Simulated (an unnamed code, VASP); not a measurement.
# BaAs2Ru2: VASP beside the unnamed code

Wanted: the spread between two codes on one cell, functional and k mesh. The cell comes out of the VASP series on this material, whose earlier steps may have relaxed, scaled or displaced it; both programs get it as it stands.

Method: plane waves, with VASP 6.6.1 beside it; relaxation of cell and atoms at PBE, in the unnamed code.

## Step 1: Starting point

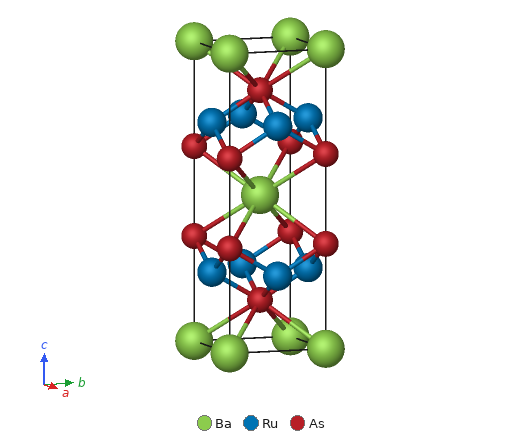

The cell as given, slightly off an axis (barium green, ruthenium blue, arsenic red). This picture shows the conventional cell, with its axes. Some periodic images of atoms are drawn too.

Structure file:

```cif
data_structure
_symmetry_space_group_name_H-M 'P 1'
_symmetry_Int_Tables_number 1
_cell_length_a 6.8691
_cell_length_b 6.8691
_cell_length_c 6.8691
_cell_angle_alpha 144.405
_cell_angle_beta 144.405
_cell_angle_gamma 51.222
_cell_volume 109.22
loop_
_atom_site_label
_atom_site_type_symbol
_atom_site_fract_x
_atom_site_fract_y
_atom_site_fract_z
_atom_site_occupancy
Ba1 Ba 0.00000 0.00000 0.00000 1
Ru2 Ru 0.25000 0.75000 0.50000 1
Ru3 Ru 0.75000 0.25000 0.50000 1
As4 As 0.35001 0.35001 0.00000 1
As5 As 0.64999 0.64999 0.00000 1
```

## Step 2: VASP: relaxation of cell and atoms, PBE

The relaxed volume is the usual yardstick between codes: its relative difference is about their pressure difference at one cell divided by the bulk modulus.

Lines of VASP's logs that name or quote its potential files are left out.

File INCAR:

```
SYSTEM = BaAs2Ru2
PREC = Accurate
ENCUT = 450
EDIFF = 1E-06
NELM = 100
ISMEAR = 1
SIGMA = 0.15
LREAL = .FALSE.
ALGO = Normal
GGA = PE
NBANDS = 30
LASPH = .TRUE.
LORBIT = 11
LWAVE = .FALSE.
LCHARG = .FALSE.
KPAR = 8
IBRION = 2
NSW = 50
ISIF = 3
EDIFFG = -0.006
```

File POSCAR:

```
BaAs2Ru2
1.0
   -2.0995439899      2.0995439899      6.1941938351
    2.0995439899     -2.0995439899      6.1941938351
    2.0995439899      2.0995439899     -6.1941938351
Ba Ru As
1 2 2
Direct
    0.0000000000      0.0000000000      0.0000000000
    0.2500000000      0.7500000000      0.5000000000
    0.7500000000      0.2500000000      0.5000000000
    0.3500120101      0.3500120101      0.0000000000
    0.6499879899      0.6499879899      0.0000000000
```

File KPOINTS:

```
Automatic mesh
0
Gamma
10 10 10
0 0 0
```

Potentials, in the order of the species: Ba_sv, Ru_pv and As (PBE family, release 64).

Started as:

```bash
$ mpirun -np 8 vasp_std
```

Numbers of over 12 decimals in the logs are rounded to 6 here.

What it wrote:

```text
[banner, memory and clock lines left out]
running    8 mpi-ranks, on    1 nodes
 distrk:  each k-point on    1 cores,    8 groups
 distr:  one band on    1 cores,    1 groups

 POSCAR found type information on POSCAR BaRuAs
 POSCAR found :  3 types and       5 ions
|                                                                             |
|           W    W    AA    RRRRR   N    N  II  N    N   GGGG   !!!           |
|           W    W   A  A   R    R  NN   N  II  NN   N  G    G  !!!           |
|           W    W  A    A  R    R  N N  N  II  N N  N  G       !!!           |
|           W WW W  AAAAAA  RRRRR   N  N N  II  N  N N  G  GGG   !            |
|           WW  WW  A    A  R   R   N   NN  II  N   NN  G    G                |
|           W    W  A    A  R    R  N    N  II  N    N   GGGG   !!!           |
|                                                                             |
|     For optimal performance we recommend to set                             |
|       NCORE = 2 up to number-of-cores-per-socket                            |
|     NCORE specifies how many cores store one orbital (NPAR=cpu/NCORE).      |
|     This setting can greatly improve the performance of VASP for DFT.       |
|     The default, NCORE=1 might be grossly inefficient on modern             |
|     multi-core architectures or massively parallel machines. Do your        |
|     Unfortunately you need to use the default for GW and RPA                |
|     calculations (for HF NCORE is supported but not extensively tested      |
|     yet).                                                                   |
|                                                                             |

 LDA part: xc-table for (Slater+PW92), standard interpolation
 POSCAR, INCAR and KPOINTS ok, starting setup
 FFT: planning ... GRIDC
 FFT: planning ... GRID_SOFT
 FFT: planning ... GRID
 WAVECAR not read
 entering main loop
       N       E                     dE             d eps       ncg     rms          rms(c)
DAV:   1     0.377247798227E+03    0.37725E+03   -0.24269E+04  6848   0.136E+03
DAV:   2    -0.139453428608E+02   -0.39119E+03   -0.37426E+03  7128   0.364E+02
DAV:   3    -0.335872919122E+02   -0.19642E+02   -0.19023E+02  8210   0.735E+01
DAV:   4    -0.340206396075E+02   -0.43335E+00   -0.43182E+00  7906   0.942E+00
DAV:   5    -0.340329796137E+02   -0.12340E-01   -0.12336E-01  8334   0.143E+00    0.162E+01
DAV:   6    -0.334444626025E+02    0.58852E+00   -0.60901E+00  7000   0.162E+01    0.522E+00
DAV:   7    -0.331539462996E+02    0.29052E+00   -0.18152E+00  6930   0.930E+00    0.489E+00
DAV:   8    -0.330754298695E+02    0.78516E-01   -0.29526E-01  7196   0.375E+00    0.810E-01
DAV:   9    -0.330751432506E+02    0.28662E-03   -0.32652E-02  7550   0.968E-01    0.224E-01
DAV:  10    -0.330751684518E+02   -0.25201E-04   -0.41115E-03  7184   0.436E-01    0.582E-02
DAV:  11    -0.330752268564E+02   -0.58405E-04   -0.20606E-04  7238   0.851E-02    0.332E-02
DAV:  12    -0.330752436907E+02   -0.16834E-04   -0.53167E-05  7794   0.356E-02    0.130E-02
DAV:  13    -0.330752430508E+02    0.63993E-06   -0.71249E-06  6560   0.166E-02
   1 F= -.33075243E+02 E0= -.33075687E+02  d E =-.330752E+02
 curvature:   0.00 expect dE= 0.000E+00 dE for cont linesearch  0.000E+00
 trial: gam= 0.00000 g(F)=  0.711E-06 g(S)=  0.816E-05 ort = 0.000E+00 (trialstep = 0.100E+01)
 search vector abs. value=  0.887E-05
 reached required accuracy - stopping structural energy minimisation
```

OUTCAR, selected parts (step 2):

```text
ion  position               nearest neighbor table
   1  0.000  0.000  0.000-   5 3.50   5 3.50   5 3.50   4 3.50   5 3.50   4 3.50   4 3.50   4 3.50
                             2 3.74   3 3.74   3 3.74   2 3.74   3 3.74   2 3.74   2 3.74   3 3.74
   2  0.250  0.750  0.500-   4 2.44   5 2.44   4 2.44   5 2.44   3 2.97   3 2.97   3 2.97   3 2.97
                             1 3.74   1 3.74   1 3.74   1 3.74
   3  0.750  0.250  0.500-   4 2.44   5 2.44   4 2.44   5 2.44   2 2.97   2 2.97   2 2.97   2 2.97
                             1 3.74   1 3.74   1 3.74   1 3.74
   4  0.350  0.350  0.000-   2 2.44   3 2.44   2 2.44   3 2.44   1 3.50   1 3.50   1 3.50   1 3.50

  LATTYP: Found a body centered tetragonal cell.
 ALAT       =     4.1990879798
 C/A-ratio  =     2.9502567533

 Subroutine GETGRP returns: Found 16 space group operations
 (whereof 16 operations were pure point group operations)

The static configuration has the point symmetry D_4h.

 Found    102 irreducible k-points:

   k-points           NKPTS =    102   k-points in BZ     NKDIM =    102   number of bands    NBANDS=     30

   dimension x,y,z NGX =    48 NGY =   48 NGZ =   48
   dimension x,y,z NGXF=    96 NGYF=   96 NGZF=   96

   ENCUT  =  450.0 eV  33.07 Ry    5.75 a.u.  11.88 11.88 11.88*2*pi/ulx,y,z

   NELECT =      48.0000    total number of electrons

 k-points in reciprocal lattice and weights: Automatic mesh
   0.00000000  0.00000000  0.00000000       0.001
   0.10000000  0.00000000 -0.00000000       0.008
   0.20000000  0.00000000 -0.00000000       0.008
   0.30000000  0.00000000 -0.00000000       0.008
   0.40000000  0.00000000  0.00000000       0.008
   0.50000000  0.00000000 -0.00000000       0.004
   0.10000000  0.10000000 -0.00000000       0.008
   0.20000000  0.10000000 -0.00000000       0.016
   0.30000000  0.10000000 -0.00000000       0.016
[...]
-0.40000000 -0.40000000  0.40000000       0.002
   0.50000000  0.50000000  0.50000000       0.001

 average (electrostatic) potential at core
       1 -33.9354       2 -72.9283       3 -72.9283       4 -48.3629       5 -48.3629

 E-fermi :   6.3530

 k-point     1 :       0.0000    0.0000    0.0000
  band No.  band energies     occupation
    ...
     20       5.3026      2.00000
     21       5.4249      2.00000
     22       6.1536      2.06800
     23       6.2837      1.69683
     24       6.2837      1.69683
     25       6.8092     -0.00015
     26       7.5026     -0.00000
     27       8.5749     -0.00000
     28       9.4667      0.00000
     29       9.4667      0.00000
    ...

 k-point     2 :       0.1000    0.0000   -0.0000
  band No.  band energies     occupation
    ...
     20       5.2421      2.00000
     21       5.4608      2.00000
     22       6.0352      2.01069
     23       6.1674      2.07087
     24       6.1791      2.06948
     25       6.8710     -0.00001
     26       7.5387     -0.00000
     27       8.5789     -0.00000
     28       9.1504     -0.00000
     29       9.5440      0.00000
    ...

 k-point     3 :       0.2000    0.0000   -0.0000
  band No.  band energies     occupation
    ...
     20       5.0975      2.00000
     21       5.5215      2.00000
     22       5.7105      2.00000
     23       5.8794      2.00008
     24       5.9029      2.00019
     25       6.8958     -0.00000
     26       7.6659     -0.00000
     27       8.6568     -0.00000
     28       8.7939     -0.00000
     29       9.6352      0.00000
    ...

  Total       -0.0172996     -0.0172996     -0.0157228      0.0000000     -0.0000000      0.0000000
  in kB       -0.2537765     -0.2537765     -0.2306457      0.0000000     -0.0000000      0.0000000
  external PRESSURE =      -0.2460662 kB  Pullay stress =       0.0000000 kB

  energy-cutoff  :      450.00
  volume of cell :      109.22
      direct lattice vectors                 reciprocal lattice vectors
    -2.099543990  2.099543990  6.194193835     0.000000000  0.238146951  0.080720755
     2.099543990 -2.099543990  6.194193835     0.238146951  0.000000000  0.080720755
     2.099543990  2.099543990 -6.194193835     0.238146951  0.238146951  0.000000000

 POSITION                                       TOTAL-FORCE (eV/Angst)
 -----------------------------------------------------------------------------------
      0.00000      0.00000      0.00000         0.000000      0.000000      0.000000
      2.09954      0.00000      3.09710         0.000000      0.000000      0.000000
      0.00000      2.09954      3.09710         0.000000      0.000000      0.000000
      0.00000      0.00000      4.33608        -0.000000     -0.000000      0.002714
      0.00000      0.00000      8.05230        -0.000000     -0.000000     -0.002714
 -----------------------------------------------------------------------------------
    total drift:                                0.000000     -0.000000      0.000000

  FREE ENERGIE OF THE ION-ELECTRON SYSTEM (eV)
  ---------------------------------------------------
  free  energy   TOTEN  =       -33.0752430508 eV

  energy  without entropy=      -33.0765752429  energy(sigma->0) =      -33.07568711

 reached required accuracy - stopping structural energy minimisation

 total charge
# of ion       s       p       d       tot
------------------------------------------
    1        2.005   5.596   0.320   7.921
    2        0.309   6.223   6.178  12.709
    3        0.309   6.223   6.178  12.709
    4        1.207   1.539   0.095   2.841
    5        1.207   1.539   0.095   2.841
--------------------------------------------------
tot          5.036  21.119  12.865  39.020

[... 3 further parts left out ...]
```

[end of part 1 of 2]

[Lines on the potential files, build, host, timing and source positions are cut from VASP's logs without a mark.]

[Logs are printed without paths, hosts, clocks, repeated set-up lines and the standing remarks that a program may print on its own settings, such as how far it seeks lower states.]

[Hosts, paths, dates, database ids (printed as entryN), source tags and the programs' standing remarks are cut or masked in the printed files.]
